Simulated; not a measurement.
**Geometry relaxation, with input and output: Ge16H2CF2 (part 1 of 5)**

Ge16H2CF2 (slab, 21 atoms in the cell), computed with DFT PBE+D3(BJ), scalar-relativistic, plane waves, PAW, no spin polarisation.

The structure derives from an entry of the Crystallography Open Database. The input holds or restrains some coordinates. Forces given for the steps count only the free coordinates. It belongs to a series of runs on one base structure; here: 1 CH2F2 a cell, donor, over a hollow Ge-Ge-Ge site.

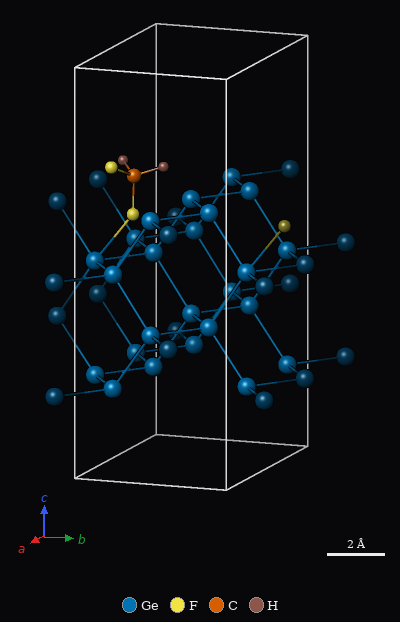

Figure 1. The starting structure (ball-and-stick view of the cell of the calculation, with the vacuum cut short, seen slightly off an axis; neighbours outside the cell are drawn fainter). An atom can appear more than once, as a periodic image.

Input
```yaml
crystal:
  lattice:
    - [8.0601468051, 0.0, 0.0]
    - [0.0, 5.6993844632, 0.0]
    - [0.0, 0.0, 25.9354101038]
  atoms:
    - { symbol: Ge, position: [0.25, 0.0, 0.3084585888] }
    - { symbol: Ge, position: [0.75, 0.0, 0.3084585888] }
    - { symbol: Ge, position: [0.5, 0.25, 0.3084585888] }
    - { symbol: Ge, position: [0.0, 0.25, 0.3084585888] }
    - { symbol: Ge, position: [0.5, 0.5, 0.3861530109] }
    - { symbol: Ge, position: [0.0, 0.5, 0.3861530109] }
    - { symbol: Ge, position: [0.75, 0.75, 0.3861530109] }
    - { symbol: Ge, position: [0.25, 0.75, 0.3861530109] }
    - { symbol: Ge, position: [0.75, -0.0021244944, 0.4665670475] }
    - { symbol: Ge, position: [0.25, -0.0021244944, 0.4665670475] }
    - { symbol: Ge, position: [0.0, 0.2521244944, 0.4665670475] }
    - { symbol: Ge, position: [0.5, 0.2521244944, 0.4665670475] }
    - { symbol: Ge, position: [0.0, 0.4985261284, 0.5448031294] }
    - { symbol: Ge, position: [0.5, 0.4985261284, 0.5448031294] }
    - { symbol: Ge, position: [0.25, 0.7514738716, 0.5448031294] }
    - { symbol: Ge, position: [0.75, 0.7514738716, 0.5448031294] }
    - { symbol: F, position: [0.895812611, 0.1850569351, 0.6076631341] }
    - { symbol: C, position: [0.7437668158, 0.2522647017, 0.5880066105] }
    - { symbol: F, position: [0.75, 0.2495087095, 0.5347782253] }
    - { symbol: H, position: [0.7137290121, 0.4320573114, 0.6014862509] }
    - { symbol: H, position: [0.6466915611, 0.1286558896, 0.6014862509] }
basis:
  ecutwfc: 420
kpoints:
  mp_grid: { grid: [3, 4, 1] }
hamiltonian:
  xc: pbe
  dispersion: d3bj
scf:
  occupations: { method: gaussian, width: 0.1 }
output:
  forces: true
  eigenvalues: true
  write_density: true
  write_potential: true
  elf: true
  volumetric_format: npy
relax:
  adjacent_minimum: "off"
  f_tol: 0.04
  max_steps: 100
  constraints: [{ sites: [0, 1, 2, 3, 4, 5, 6, 7] }]
efield:
  axis: 3
  dipole_correction: true
  ramp_width: 0.04
```

Machine: 4 threads of AMD EPYC (Zen 5), 32 GiB of memory available, shared host.

Launch command:
```bash
dft run input.yaml --threads 4 --pin off --max-ram 10240MiB --backend cpu --events-out ev --progress --plain --runs-dir out
```

Log
```
Engine: dft, x86_64-unknown-linux-gnu
Pseudopotentials: kind: paw
Pseudopotential: Ge, paw, valence charge 14, recommended cutoff 420 eV (normal), Ge.paw
Pseudopotential: F, paw, valence charge 7, recommended cutoff 420 eV (normal), F.paw
Pseudopotential: C, paw, valence charge 4, recommended cutoff 420 eV (normal), C.paw
Pseudopotential: H, paw, valence charge 1, recommended cutoff 420 eV (normal), H.paw
Functional definition: PBE
  parameter kappa = 0.804
  parameter beta = 0.06672455060314922
  exchange = pbe_x(kappa = kappa, mu = beta*pi^2/3)
  correlation = pbe_c(beta = beta)
Crystal: 21 atoms, lattice volume = 1191.418 Å³
Basis set: ecut = 420 eV, 23403 PW (Γ), exchange–correlation on 108×80×360 points (8 copies of the dense FFT grid, shifted against one another)
Bands: 147, of which v1, the nominal top of the filled ones, is band 122 counted from 1 (121 counted from 0)
Symmetry: 1 space group operations
Space group: P1 (ITA 1), of the structure as read, at distance tolerance 1.1e-4 Å
k-points: 7 of 12 (time reversal used)
Non-local potential: Ge, projectors of the file, l = 0: 2, l = 1: 2, l = 2: 3, l = 3: 1
Non-local potential: F, projectors of the file, l = 0: 2, l = 1: 2, l = 2: 1
Non-local potential: C, projectors of the file, l = 0: 2, l = 1: 2, l = 2: 1
Non-local potential: H, projectors of the file, l = 0: 2, l = 1: 1
PAW form: soft (Blöchl's): semilocal exchange-correlation on the pseudo side does not see the compensation charge
PAW one-centre angular grid: Ge, 590 points (default); XC on 64 Gauss nodes
PAW one-centre angular grid: F, 110 points (default); XC on 64 Gauss nodes
PAW one-centre angular grid: C, 110 points (default); XC on 64 Gauss nodes
PAW one-centre angular grid: H, 110 points (default); XC on 64 Gauss nodes
Initial density: superposition of atomic densities (neutral atoms: chi_scale 0, normalization atom), corrected by the library's trained network
Initial wavefunctions: pseudopotential atomic-orbital guess
Functional: x = pbe(κ = 0.804, μ = 0.2195149727645171), c = pbe(β = 0.06672455060314922)
SCF iter   1: F=—  HF=-70612.683968 eV  |F-HF|=—  |Δ(HF+E_count)|=         —  Δρ=5.55e-3  dr2=7.20e0  ethr=1.77e-3  p=0.222 e·Å  D=3.37e-2 V/Å  ΔV_dip=-0.87 eV  dr2_dipole=2.76e0  V_vac-E_F(+/−)=3.90/4.77 eV  ⟨swp⟩=6.0  Hψ=4324  notcnv=0  defer=52
efield: sawtooth ramp at fractional position 0.9381 (placed from the atoms, in the widest stretch of the axis that holds none; the zero of the levels goes with the place), width 0.0400; the density the first Hamiltonian is built on has a dipole p = 0.222 e·Å; the dipole correction subtracts the counter field D = 3.37e-2 V/Å, which shifts the + side's vacuum level by -0.87 eV against the − side's; the planar-averaged density in the ramp window peaks in size at 1.3e-5 e/Å³
preconditioner: auto → LDOS  [insulator: Δε(μ)=0.128 eV  Ē_g=21.259 eV  σ=0.100 eV  W_gap=0.55  n_scr=182 (ndim 8)  ℏωp=16.7 eV  f_vac=0.621  D(μ)=6.53/eV (n_scr^D=18)  ε∞_Penn≈1.6  β→1.0]
SCF iter   2: F=—  HF=-70612.675179 eV  |F-HF|=—  |Δ(HF+E_count)|=   8.79e-3  Δρ=5.36e-3  dr2=7.78e0  ethr=1.77e-3  p=0.079 e·Å  D=1.20e-2 V/Å  ΔV_dip=-0.31 eV  dr2_dipole=3.03e0  V_vac-E_F(+/−)=4.10/4.41 eV  ⟨swp⟩=2.6  Hψ=1248  notcnv=0  defer=108
SCF iter   3: F=—  HF=-70612.471345 eV  |F-HF|=—  |Δ(HF+E_count)|=   2.04e-1  Δρ=6.75e-4  dr2=2.64e-2  ethr=1.77e-3  p=0.163 e·Å  D=2.48e-2 V/Å  ΔV_dip=-0.64 eV  dr2_dipole=5.68e-3  V_vac-E_F(+/−)=3.96/4.60 eV  ⟨swp⟩=2.0  Hψ=978  notcnv=0  defer=108
SCF iter   4: F=—  HF=-70612.472212 eV  |F-HF|=—  |Δ(HF+E_count)|=   8.67e-4  Δρ=3.02e-4  dr2=1.82e-3  ethr=1.08e-5  p=0.164 e·Å  D=2.49e-2 V/Å  ΔV_dip=-0.65 eV  dr2_dipole=1.31e-4  V_vac-E_F(+/−)=3.94/4.58 eV  ⟨swp⟩=2.0  Hψ=1455  notcnv=0  defer=102
SCF iter   5: F=—  HF=-70612.472158 eV  |F-HF|=—  |Δ(HF+E_count)|=   5.47e-5  Δρ=1.03e-4  dr2=1.95e-4  ethr=7.45e-7  p=0.163 e·Å  D=2.48e-2 V/Å  ΔV_dip=-0.64 eV  dr2_dipole=1.45e-5  V_vac-E_F(+/−)=3.94/4.58 eV  ⟨swp⟩=2.0  Hψ=1782  notcnv=0  defer=102
SCF iter   6: F=-70612.472147 eV  HF=-70612.472175 eV  |F-HF|=2.74e-5  |Δ(HF+E_count)|=   1.69e-5  Δρ=3.43e-5  dr2=3.76e-5  ethr=1.64e-8  p=0.164 e·Å  D=2.49e-2 V/Å  ΔV_dip=-0.64 eV  dr2_dipole=9.37e-6  V_vac-E_F(+/−)=3.93/4.58 eV  ⟨swp⟩=21.1  Hψ=10450  notcnv=0
SCF 1 converged in 6 iterations: F = -70612.472147 eV  dr2 = 3.76e-5
  greatest PAW one-centre occupation: 0.998 electrons in one spin orbital (limit 2), on the Ge atom at site 8 (counted from 0), in its partial waves of l = 2
relax step   1: F+E_penalty+E_count = -70612.47214716 eV  Δ(F+E_penalty+E_count) = +0.000e0 eV  max|allowed force component| = 2.331e0 eV/Å  Δτ_max = 0.0000 Å  (6 SCF iters, dr2 threshold 4.00e-5 eV, accepted)
Initial density: handed on by an earlier stage of this run
Initial wavefunctions: those handed on with the density
iter 1 solved again at ethr=4.39e-4 eV; its pass at ethr=3.10e-3 eV (dr2=1.07e0 eV) is discarded
SCF iter   1: F=—  HF=-70613.984598 eV  |F-HF|=—  |Δ(HF+E_count)|=         —  Δρ=1.55e-2  dr2=1.07e0  ethr=4.39e-4  p=0.164 e·Å  D=2.49e-2 V/Å  ΔV_dip=-0.64 eV  dr2_dipole=8.40e-3  V_vac-E_F(+/−)=3.93/4.57 eV  ⟨swp⟩=1.1  Hψ=4132  notcnv=0  defer=85
efield: sawtooth ramp at fractional position 0.9381 (handed on by an earlier solve), width 0.0400; the density the first Hamiltonian is built on has a dipole p = 0.164 e·Å; the dipole correction subtracts the counter field D = 2.49e-2 V/Å, which shifts the + side's vacuum level by -0.64 eV against the − side's; the planar-averaged density in the ramp window peaks in size at 3.1e-6 e/Å³
preconditioner: auto → LDOS  [metal: Δε(μ)=0.065 eV  Ē_g=21.343 eV  σ=0.100 eV  W_gap=0.35  n_scr=182 (ndim 8)  ℏωp=16.7 eV  f_vac=0.619  D(μ)=11.15/eV (n_scr^D=38)  β→1.0]
SCF iter   2: F=—  HF=-70613.878573 eV  |F-HF|=—  |Δ(HF+E_count)|=   1.06e-1  Δρ=5.35e-3  dr2=2.28e-1  ethr=4.39e-4  p=0.148 e·Å  D=2.24e-2 V/Å  ΔV_dip=-0.58 eV  dr2_dipole=6.85e-3  V_vac-E_F(+/−)=4.01/4.59 eV  ⟨swp⟩=2.1  Hψ=1835  notcnv=0  defer=85
SCF iter   3: F=—  HF=-70613.826984 eV  |F-HF|=—  |Δ(HF+E_count)|=   5.16e-2  Δρ=1.81e-3  dr2=3.94e-2  ethr=9.33e-5  p=0.158 e·Å  D=2.40e-2 V/Å  ΔV_dip=-0.62 eV  dr2_dipole=1.02e-3  V_vac-E_F(+/−)=3.96/4.58 eV  ⟨swp⟩=2.0  Hψ=2097  notcnv=0  defer=107
SCF iter   4: F=—  HF=-70613.820178 eV  |F-HF|=—  |Δ(HF+E_count)|=   6.81e-3  Δρ=4.56e-4  dr2=5.29e-3  ethr=1.61e-5  p=0.157 e·Å  D=2.38e-2 V/Å  ΔV_dip=-0.62 eV  dr2_dipole=3.08e-4  V_vac-E_F(+/−)=3.97/4.58 eV  ⟨swp⟩=2.0  Hψ=1724  notcnv=0  defer=107
SCF iter   5: F=—  HF=-70613.819850 eV  |F-HF|=—  |Δ(HF+E_count)|=   3.28e-4  Δρ=2.35e-4  dr2=8.22e-4  ethr=2.17e-6  p=0.155 e·Å  D=2.35e-2 V/Å  ΔV_dip=-0.61 eV  dr2_dipole=2.38e-6  V_vac-E_F(+/−)=3.98/4.59 eV  ⟨swp⟩=2.0  Hψ=1773  notcnv=0  defer=107
SCF iter   6: F=-70613.819707 eV  HF=-70613.819772 eV  |F-HF|=6.48e-5  |Δ(HF+E_count)|=   7.77e-5  Δρ=7.59e-5  dr2=9.17e-5  ethr=4.10e-8  p=0.154 e·Å  D=2.34e-2 V/Å  ΔV_dip=-0.61 eV  dr2_dipole=7.09e-6  V_vac-E_F(+/−)=3.98/4.59 eV  ⟨swp⟩=19.7  Hψ=10297  notcnv=0
SCF 2 converged in 6 iterations: F = -70613.819707 eV  dr2 = 9.17e-5
[... from here on the iterations of each SCF are left out, up to the last one ...]
relax step   2: F+E_penalty+E_count = -70613.81970743 eV  Δ(F+E_penalty+E_count) = -1.348e0 eV  max|allowed force component| = 1.156e0 eV/Å  Δτ_max = 0.1997 Å  (6 SCF iters, dr2 threshold 1.00e-4 eV, accepted)
[... from here on the SCF iterations and repeated set-up lines of each step are left out, up to the last step ...]
SCF 3 converged in 7 iterations: F = -70614.525280 eV  dr2 = 1.36e-5
relax step   3: F+E_penalty+E_count = -70614.52527977 eV  Δ(F+E_penalty+E_count) = -7.056e-1 eV  max|allowed force component| = 6.588e-1 eV/Å  Δτ_max = 0.1947 Å  (7 SCF iters, dr2 threshold 8.35e-5 eV, accepted)
SCF 4 converged in 7 iterations: F = -70614.988398 eV  dr2 = 1.85e-5
relax step   4: F+E_penalty+E_count = -70614.98839842 eV  Δ(F+E_penalty+E_count) = -4.631e-1 eV  max|allowed force component| = 4.436e-1 eV/Å  Δτ_max = 0.1949 Å  (7 SCF iters, dr2 threshold 1.00e-4 eV, accepted)
SCF 5 converged in 7 iterations: F = -70615.271899 eV  dr2 = 1.33e-5
relax step   5: F+E_penalty+E_count = -70615.27189879 eV  Δ(F+E_penalty+E_count) = -2.835e-1 eV  max|allowed force component| = 3.524e-1 eV/Å  Δτ_max = 0.2000 Å  (7 SCF iters, dr2 threshold 6.39e-5 eV, accepted)
SCF 6 converged in 7 iterations: F = -70615.442002 eV  dr2 = 9.63e-6
relax step   6: F+E_penalty+E_count = -70615.44200205 eV  Δ(F+E_penalty+E_count) = -1.701e-1 eV  max|allowed force component| = 2.500e-1 eV/Å  Δτ_max = 0.1947 Å  (7 SCF iters, dr2 threshold 5.63e-5 eV, accepted)
SCF 7 converged in 7 iterations: F = -70615.542404 eV  dr2 = 8.25e-6
relax step   7: F+E_penalty+E_count = -70615.54240394 eV  Δ(F+E_penalty+E_count) = -1.004e-1 eV  max|allowed force component| = 1.743e-1 eV/Å  Δτ_max = 0.2000 Å  (7 SCF iters, dr2 threshold 3.14e-5 eV, accepted)
SCF 8 converged in 6 iterations: F = -70615.616737 eV  dr2 = 1.29e-5
relax step   8: F+E_penalty+E_count = -70615.61673667 eV  Δ(F+E_penalty+E_count) = -7.433e-2 eV  max|allowed force component| = 1.628e-1 eV/Å  Δτ_max = 0.1949 Å  (6 SCF iters, dr2 threshold 1.48e-5 eV, accepted)
SCF 9 converged in 7 iterations: F = -70615.670592 eV  dr2 = 2.41e-6
relax step   9: F+E_penalty+E_count = -70615.67059189 eV  Δ(F+E_penalty+E_count) = -5.386e-2 eV  max|allowed force component| = 2.212e-1 eV/Å  Δτ_max = 0.1950 Å  (7 SCF iters, dr2 threshold 1.29e-5 eV, accepted)
SCF 10 converged in 6 iterations: F = -70615.712604 eV  dr2 = 1.33e-5
relax step  10: F+E_penalty+E_count = -70615.71260423 eV  Δ(F+E_penalty+E_count) = -4.201e-2 eV  max|allowed force component| = 2.991e-1 eV/Å  Δτ_max = 0.1954 Å  (6 SCF iters, dr2 threshold 4.27e-5 eV, accepted)
SCF 11 converged in 6 iterations: F = -70615.750920 eV  dr2 = 6.17e-5
relax step  11: F+E_penalty+E_count = -70615.75092009 eV  Δ(F+E_penalty+E_count) = -3.832e-2 eV  max|allowed force component| = 1.583e-1 eV/Å  Δτ_max = 0.2000 Å  (6 SCF iters, dr2 threshold 8.94e-5 eV, accepted)
SCF 12 converged in 7 iterations: F = -70615.778291 eV  dr2 = 2.31e-6
relax step  12: F+E_penalty+E_count = -70615.77829094 eV  Δ(F+E_penalty+E_count) = -2.737e-2 eV  max|allowed force component| = 1.160e-1 eV/Å  Δτ_max = 0.2000 Å  (7 SCF iters, dr2 threshold 7.01e-6 eV, accepted)
SCF 13 converged in 7 iterations: F = -70615.795172 eV  dr2 = 2.21e-6
relax step  13: F+E_penalty+E_count = -70615.79517160 eV  Δ(F+E_penalty+E_count) = -1.688e-2 eV  max|allowed force component| = 3.075e-1 eV/Å  Δτ_max = 0.1917 Å  (7 SCF iters, dr2 threshold 3.77e-6 eV, accepted)
SCF 14 converged in 6 iterations: F = -70615.808418 eV  dr2 = 1.64e-5
relax step  14: F+E_penalty+E_count = -70615.80841802 eV  Δ(F+E_penalty+E_count) = -1.325e-2 eV  max|allowed force component| = 4.070e-1 eV/Å  Δτ_max = 0.1967 Å  (6 SCF iters, dr2 threshold 5.08e-5 eV, accepted)
SCF 15 converged in 6 iterations: F = -70615.826770 eV  dr2 = 1.73e-5
relax step  15: F+E_penalty+E_count = -70615.82677036 eV  Δ(F+E_penalty+E_count) = -1.835e-2 eV  max|allowed force component| = 4.682e-1 eV/Å  Δτ_max = 0.1680 Å  (6 SCF iters, dr2 threshold 1.00e-4 eV, accepted)
SCF 16 converged in 6 iterations: F = -70615.852284 eV  dr2 = 2.65e-5
relax step  16: F+E_penalty+E_count = -70615.85228413 eV  Δ(F+E_penalty+E_count) = -2.551e-2 eV  max|allowed force component| = 3.723e-1 eV/Å  Δτ_max = 0.1947 Å  (6 SCF iters, dr2 threshold 1.00e-4 eV, accepted)
SCF 17 converged in 6 iterations: F = -70615.862952 eV  dr2 = 2.19e-5
relax step  17: F+E_penalty+E_count = -70615.86295193 eV  Δ(F+E_penalty+E_count) = -1.067e-2 eV  max|allowed force component| = 8.114e-2 eV/Å  Δτ_max = 0.1058 Å  (6 SCF iters, dr2 threshold 8.76e-5 eV, accepted)
SCF 18 converged in 9 iterations: F = -70615.868353 eV  dr2 = 2.60e-8
relax step  18: F+E_penalty+E_count = -70615.86835260 eV  Δ(F+E_penalty+E_count) = -5.401e-3 eV  max|allowed force component| = 9.445e-2 eV/Å  Δτ_max = 0.1521 Å  (9 SCF iters, accepted)
SCF 19 converged in 8 iterations: F = -70615.872979 eV  dr2 = 8.13e-8
relax step  19: F+E_penalty+E_count = -70615.87297946 eV  Δ(F+E_penalty+E_count) = -4.627e-3 eV  max|allowed force component| = 7.383e-2 eV/Å  Δτ_max = 0.0953 Å  (8 SCF iters, accepted)
SCF 20 converged in 7 iterations: F = -70615.876335 eV  dr2 = 6.59e-7
relax step  20: F+E_penalty+E_count = -70615.87633457 eV  Δ(F+E_penalty+E_count) = -3.355e-3 eV  max|allowed force component| = 1.564e-1 eV/Å  Δτ_max = 0.1682 Å  (7 SCF iters, dr2 threshold 3.33e-6 eV, accepted)
SCF 21 converged in 5 iterations: F = -70615.878680 eV  dr2 = 1.31e-5
relax step  21: F+E_penalty+E_count = -70615.87868037 eV  Δ(F+E_penalty+E_count) = -2.346e-3 eV  max|allowed force component| = 2.012e-1 eV/Å  Δτ_max = 0.1341 Å  (5 SCF iters, dr2 threshold 1.49e-5 eV, accepted)
SCF 22 converged in 5 iterations: F = -70615.881551 eV  dr2 = 1.38e-6
relax step  22: F+E_penalty+E_count = -70615.88155118 eV  Δ(F+E_penalty+E_count) = -2.871e-3 eV  max|allowed force component| = 1.702e-1 eV/Å  Δτ_max = 0.0946 Å  (5 SCF iters, dr2 threshold 4.05e-5 eV, accepted)
SCF 23 converged in 5 iterations: F = -70615.884062 eV  dr2 = 1.24e-5
relax step  23: F+E_penalty+E_count = -70615.88406210 eV  Δ(F+E_penalty+E_count) = -2.511e-3 eV  max|allowed force component| = 1.545e-1 eV/Å  Δτ_max = 0.1177 Å  (5 SCF iters, dr2 threshold 2.07e-5 eV, accepted)
SCF 24 converged in 5 iterations: F = -70615.885718 eV  dr2 = 6.62e-6
relax step  24: F+E_penalty+E_count = -70615.88571803 eV  Δ(F+E_penalty+E_count) = -1.656e-3 eV  max|allowed force component| = 1.888e-1 eV/Å  Δτ_max = 0.1402 Å  (5 SCF iters, dr2 threshold 1.71e-5 eV, accepted)
SCF 25 converged in 5 iterations: F = -70615.888394 eV  dr2 = 8.88e-6
relax step  25: F+E_penalty+E_count = -70615.88839415 eV  Δ(F+E_penalty+E_count) = -2.676e-3 eV  max|allowed force component| = 9.896e-2 eV/Å  Δτ_max = 0.0851 Å  (5 SCF iters, dr2 threshold 2.94e-5 eV, accepted)
SCF 26 converged in 7 iterations: F = -70615.890417 eV  dr2 = 9.07e-8
relax step  26: F+E_penalty+E_count = -70615.89041739 eV  Δ(F+E_penalty+E_count) = -2.023e-3 eV  max|allowed force component| = 6.847e-2 eV/Å  Δτ_max = 0.1162 Å  (7 SCF iters, dr2 threshold 2.69e-6 eV, accepted)
SCF 27 converged in 7 iterations: F = -70615.890586 eV  dr2 = 7.86e-8
relax step  27: F+E_penalty+E_count = -70615.89058601 eV  Δ(F+E_penalty+E_count) = -1.686e-4 eV  max|allowed force component| = 2.480e-1 eV/Å  Δτ_max = 0.1986 Å  (7 SCF iters, accepted)
SCF 28 converged in 5 iterations: F = -70615.893593 eV  dr2 = 5.21e-7
relax step  28: F+E_penalty+E_count = -70615.89359325 eV  Δ(F+E_penalty+E_count) = -3.007e-3 eV  max|allowed force component| = 6.799e-2 eV/Å  Δτ_max = 0.0350 Å  (5 SCF iters, dr2 threshold 2.95e-5 eV, accepted)
SCF 29 converged in 7 iterations: F = -70615.894600 eV  dr2 = 1.46e-8
relax step  29: F+E_penalty+E_count = -70615.89460029 eV  Δ(F+E_penalty+E_count) = -1.007e-3 eV  max|allowed force component| = 4.355e-2 eV/Å  Δτ_max = 0.0671 Å  (7 SCF iters, accepted)
SCF 30 converged in 8 iterations: F = -70615.893693 eV  dr2 = 3.16e-8
relax step  30: F+E_penalty+E_count = -70615.89369321 eV  Δ(F+E_penalty+E_count) = +9.071e-4 eV  max|allowed force component| = 2.920e-1 eV/Å  Δτ_max = 0.1950 Å  (8 SCF iters, rejected (line search))
SCF 31 converged in 8 iterations: F = -70615.893473 eV  dr2 = 1.71e-8
relax step  31: F+E_penalty+E_count = -70615.89347291 eV  Δ(F+E_penalty+E_count) = +1.127e-3 eV  max|allowed force component| = 8.402e-2 eV/Å  Δτ_max = 0.0268 Å  (8 SCF iters, rejected (line search))
SCF 32 converged in 7 iterations: F = -70615.894862 eV  dr2 = 2.73e-8
relax step  32: F+E_penalty+E_count = -70615.89486226 eV  Δ(F+E_penalty+E_count) = -2.620e-4 eV  max|allowed force component| = 4.973e-3 eV/Å  Δτ_max = 0.0130 Å  (7 SCF iters, accepted)
SCF 33 converged in 7 iterations: F = -70615.895816 eV  dr2 = 2.75e-8
relax step  33: F+E_penalty+E_count = -70615.89581568 eV  Δ(F+E_penalty+E_count) = -9.534e-4 eV  max|allowed force component| = 6.358e-2 eV/Å  Δτ_max = 0.0962 Å  (7 SCF iters, accepted)
SCF 34 converged in 7 iterations: F = -70615.895613 eV  dr2 = 8.35e-8
relax step  34: F+E_penalty+E_count = -70615.89561338 eV  Δ(F+E_penalty+E_count) = +2.023e-4 eV  max|allowed force component| = 2.362e-1 eV/Å  Δτ_max = 0.1472 Å  (7 SCF iters, rejected (line search))
SCF 35 converged in 7 iterations: F = -70615.896740 eV  dr2 = 4.04e-8
relax step  35: F+E_penalty+E_count = -70615.89673952 eV  Δ(F+E_penalty+E_count) = -9.238e-4 eV  max|allowed force component| = 2.515e-2 eV/Å  Δτ_max = 0.0713 Å  (7 SCF iters, accepted)
SCF 36 converged in 6 iterations: F = -70615.897459 eV  dr2 = 5.86e-8
relax step  36: F+E_penalty+E_count = -70615.89745867 eV  Δ(F+E_penalty+E_count) = -7.191e-4 eV  max|allowed force component| = 5.085e-2 eV/Å  Δτ_max = 0.0728 Å  (6 SCF iters, accepted)
SCF 37 converged in 7 iterations: F = -70615.897912 eV  dr2 = 2.39e-8
relax step  37: F+E_penalty+E_count = -70615.89791215 eV  Δ(F+E_penalty+E_count) = -4.535e-4 eV  max|allowed force component| = 1.465e-1 eV/Å  Δτ_max = 0.1099 Å  (7 SCF iters, accepted)
SCF 38 converged in 4 iterations: F = -70615.898763 eV  dr2 = 7.27e-6
relax step  38: F+E_penalty+E_count = -70615.89876304 eV  Δ(F+E_penalty+E_count) = -8.509e-4 eV  max|allowed force component| = 7.939e-2 eV/Å  Δτ_max = 0.0272 Å  (4 SCF iters, dr2 threshold 2.15e-5 eV, accepted)
SCF 39 converged in 6 iterations: F = -70615.899637 eV  dr2 = 4.14e-7
relax step  39: F+E_penalty+E_count = -70615.89963707 eV  Δ(F+E_penalty+E_count) = -8.740e-4 eV  max|allowed force component| = 3.380e-2 eV/Å  Δτ_max = 0.0650 Å  (6 SCF iters, dr2 threshold 1.85e-6 eV, accepted)
SCF 40 converged in 3 iterations: F = -70615.899637 eV  dr2 = 1.97e-8
```

The PBE+D3(BJ) relaxation behind this (21 atoms in its input) needed 11 min (wall time) on 4 threads of AMD EPYC 9R45 (Zen 5). The machine was shared, and the program was a development build.
